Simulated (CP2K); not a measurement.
**BiTeBr: 6 runs along one coordinate**

System: BiTeBr (3 atoms in the cell).
Method: Kohn-Sham DFT of a periodic cell, PBEsol, GTH-PBE with UZH-TZVP basis, no spin polarisation (CP2K 2026.2).

The 6 runs differ only in the geometry, by an even scaling of the cell at fixed fractional positions. The structure derives from a Materials Project entry.

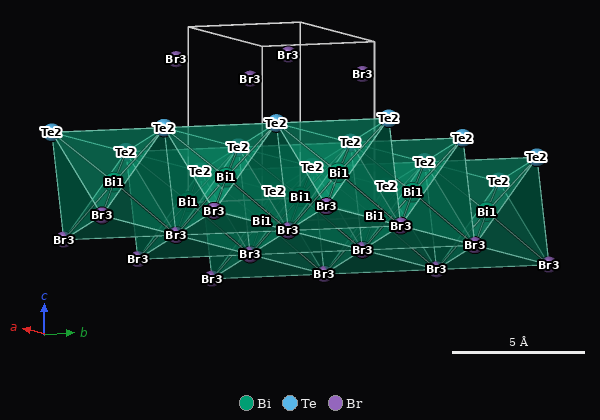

Figure 1. The structure of run 4 (polyhedral view of the cell of the calculation, repeated 2 × 2 × 1, seen at an oblique angle; polyhedra are completed across the faces of the cell; atoms are numbered from 1 in the order of the input).

## Input of run 4
```
&GLOBAL
  PROJECT bitebr_eos
  RUN_TYPE ENERGY_FORCE
  PRINT_LEVEL LOW
&END GLOBAL
&FORCE_EVAL
  METHOD QS
  STRESS_TENSOR ANALYTICAL
  &DFT
    BASIS_SET_FILE_NAME BASIS_MOLOPT_UZH
    POTENTIAL_FILE_NAME POTENTIAL_UZH
    WFN_RESTART_FILE_NAME previous-RESTART.kp
    &MGRID
      CUTOFF 450
      REL_CUTOFF 60
      NGRIDS 4
    &END MGRID
    &QS
      METHOD GPW
      EPS_DEFAULT 1.0E-10
    &END QS
    &KPOINTS
      SCHEME MONKHORST-PACK 7 7 4
      GAMMA_CENTERED T
      SYMMETRY T
      SYMMETRY_BACKEND SPGLIB
    &END KPOINTS
    &SCF
      SCF_GUESS RESTART
      EPS_SCF 1.0E-6
      MAX_SCF 100
      ADDED_MOS 12
      CHOLESKY OFF
      EPS_EIGVAL 1.0E-7
      &DIAGONALIZATION ON
        ALGORITHM STANDARD
      &END DIAGONALIZATION
      &MIXING ON
        METHOD BROYDEN_MIXING
        ALPHA 0.4
        BETA 1.5
        NBUFFER 8
      &END MIXING
      &SMEAR ON
        METHOD FERMI_DIRAC
        ELECTRONIC_TEMPERATURE [K] 580.226
      &END SMEAR
    &END SCF
    &XC
      &XC_FUNCTIONAL
        &GGA_X_PBE_SOL
        &END GGA_X_PBE_SOL
        &GGA_C_PBE_SOL
        &END GGA_C_PBE_SOL
      &END XC_FUNCTIONAL
    &END XC
    &PRINT
      &KPOINTS ON
      &END KPOINTS
      &MULLIKEN ON
      &END MULLIKEN
      &MO ON
        ENERGIES T
        OCCUPATION_NUMBERS T
        &EACH
          QS_SCF 0
        &END EACH
        ADD_LAST NUMERIC
      &END MO
    &END PRINT
  &END DFT
  &SUBSYS
    &CELL
      A 4.3381665463 0.0000000000 0.0000000000
      B -2.1690832731 3.7569624349 0.0000000000
      C 0.0000000000 0.0000000000 6.8528591248
      PERIODIC XYZ
    &END CELL
    &COORD
      SCALED
      Bi  0.0000000000 0.0000000000 0.0061479500
      Te  0.3333333333 0.6666666667 0.2609319900
      Br  0.6666666667 0.3333333333 0.7329200600
    &END COORD
    &KIND Bi
      BASIS_SET TZVP-MOLOPT-PBE-GTH-q5
      POTENTIAL GTH-PBE-q5
    &END KIND
    &KIND Te
      BASIS_SET TZVP-MOLOPT-PBE-GTH-q6
      POTENTIAL GTH-PBE-q6
    &END KIND
    &KIND Br
      BASIS_SET TZVP-MOLOPT-PBE-GTH-q7
      POTENTIAL GTH-PBE-q7
    &END KIND
    &PRINT
      &ATOMIC_COORDINATES ON
      &END ATOMIC_COORDINATES
      &CELL ON
      &END CELL
      &SYMMETRY ON
      &END SYMMETRY
    &END PRINT
  &END SUBSYS
  &PRINT
    &FORCES ON
    &END FORCES
    &STRESS_TENSOR ON
    &END STRESS_TENSOR
  &END PRINT
&END FORCE_EVAL
```

Command:
```bash
OMP_NUM_THREADS=1 cp2k.psmp -i bitebr_eos.inp -o bitebr_eos.out
```

Lattice vectors (Å) and fractional positions of run 4:
```
   4.338167    0.000000    0.000000
  -2.169083    3.756962    0.000000
   0.000000    0.000000    6.852859
Bi  0.000000  0.000000  0.006148
Te  0.333333  0.666667  0.260932
Br  0.666667  0.333333  0.732920
```

Run 2 differs from it as follows:
```diff
-      A 4.3381665463 0.0000000000 0.0000000000
-      B -2.1690832731 3.7569624349 0.0000000000
-      C 0.0000000000 0.0000000000 6.8528591248
+      A 4.2513798329 0.0000000000 0.0000000000
+      B -2.1256899164 3.6818029364 0.0000000000
+      C 0.0000000000 0.0000000000 6.7157650058
```

## Results, with one run withheld

| run | volume per atom (Å³) | free energy per atom, from the lowest run given (meV) | pressure (GPa) | gap on the mesh (eV) |
| --- | --- | --- | --- | --- |
| 1 | 34.310 | 22.43 | 3.26 | 1.21 |
| 2 | 35.040 | ? | ? | ? |
| 3 | 35.770 | 2.62 | 1.16 | 1.21 |
| 4 | 37.230 | 0.00 | −0.52 | 1.20 |
| 5 | 37.960 | 4.04 | −1.24 | 1.20 |
| 6 | 38.690 | 11.16 | −1.87 | 1.20 |

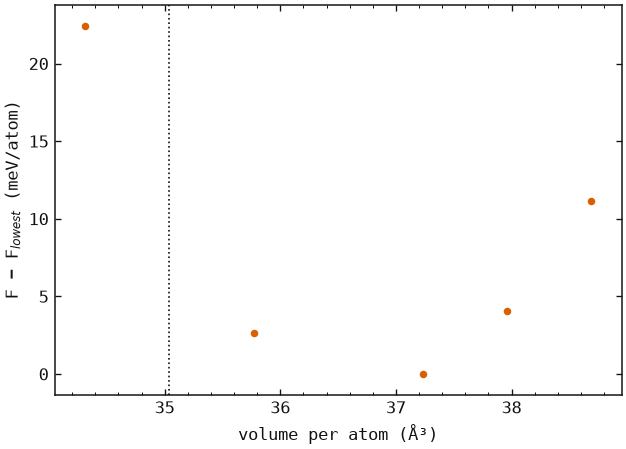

Figure 2. Free energy per atom of the runs given; the dotted line marks run 2.

Fit the runs given and predict run 2.

A cubic polynomial in V^(−2/3) (the Birch–Murnaghan form), fitted to the 5 runs given, misses them by under 0.01 meV per atom. With x = V^(−2/3) − 0.09049 Å⁻², it reads F = −0.81085 + 16.874 x + 1.2859e+06 x² + 3.8978e+06 x³ (meV per atom). At run 2 it gives 10.13 meV per atom, and the run itself gives 10.13. The slope of the fit gives a pressure −dF/dV of 2.15 GPa there, and the run prints 2.15 GPa. The fit has its minimum at 36.741 Å³ per atom, where V d²F/dV² gives 40.8 GPa. Cell shape and fractional positions are held, so this is the stiffness under even scaling; the relaxed bulk modulus wasn't computed and can be far lower in a crystal of layers, chains or molecules like this one.

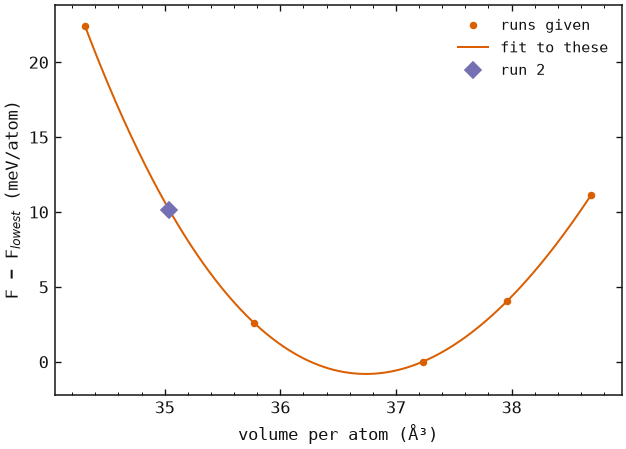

Figure 3. The fit and the withheld run.

## Some lines of the output (run 2)
```
[...]
 CELL| Volume [angstrom^3]:                                           105.120142
 CELL_REF| Volume [angstrom^3]:                                       105.120142
                        Smear method:                                FERMI_DIRAC
  Step     Update method      Time    Convergence         Total energy    Change
  Fermi energy:                                                 0.12115875488744
  Total energy:                                               -27.05427295223567
  Total energy (extrapolated to T->0):                        -27.05427294949022
 MO| E(Fermi):            0.121159 a.u.          3.296897 eV
```

Notes: Spin–orbit coupling is left out, which matters for Bi.

Timing: 6 timed runs behind this (PBEsol single point; inputs of 3 atoms) took 14 to 18 s of wall time each (median 16 s), on one thread of Arm Neoverse V2. The hosts were shared with other jobs, which can slow a run.
